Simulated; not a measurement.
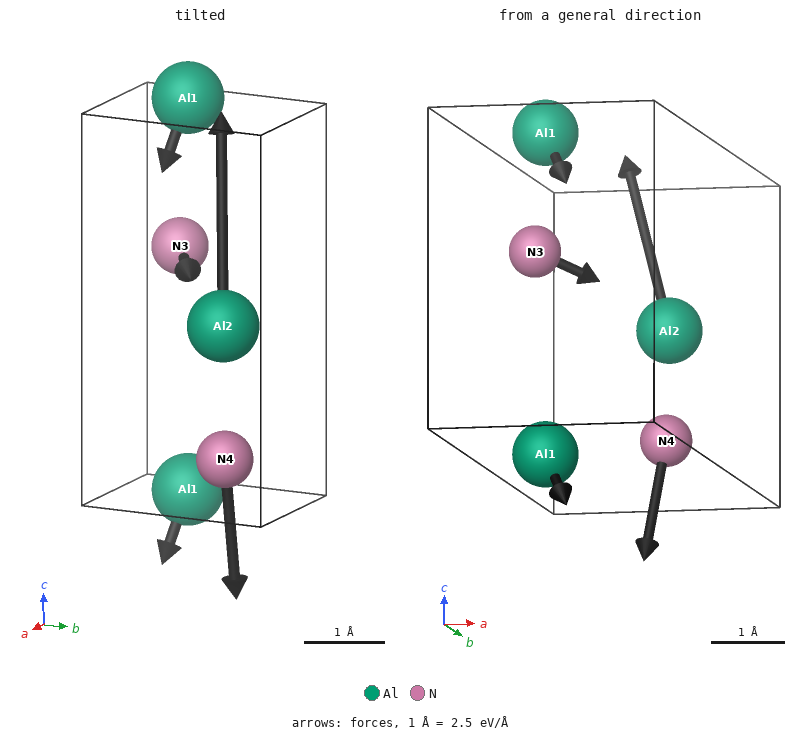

A spheres-only rendering, viewed slightly off an axis and from a general direction. Lines trace the edges of the cell (the run's own, in a reduced setting). The arrows are the computed forces on the atoms.

System: AlN. Theory: DFT PBE, scalar-relativistic, plane waves, PAW. Numerical settings: an energy cutoff of 420 eV, k-points about 0.21 Å⁻¹ apart, Gaussian smearing of 0.05 eV, no spin polarisation.

Question: Has this structure been optimised to equilibrium?

Answer: No. The atoms still feel forces of up to about 5.7 eV/Å, far above a usual threshold of 0.01 to 0.03 eV/Å.

Question: Where does the largest force act?

Answer: Al2, about 5.7 eV/Å.

Question: How large is the mean force on each element?

Answer: Mean magnitudes: about Al 3.6 eV/Å, N 2.7 eV/Å.

It goes back to a structure as deposited in the Crystallography Open Database. The cell was then strained or its atoms displaced on purpose. A calculation with the program used it as input.

Timing: the PBE single point behind this (4 atoms in its input) needed 8 s of wall time on 2 threads of AMD EPYC 7R43 (Zen 3), with a peak memory of 0.56 GiB. The host was shared, and the program was a development build.
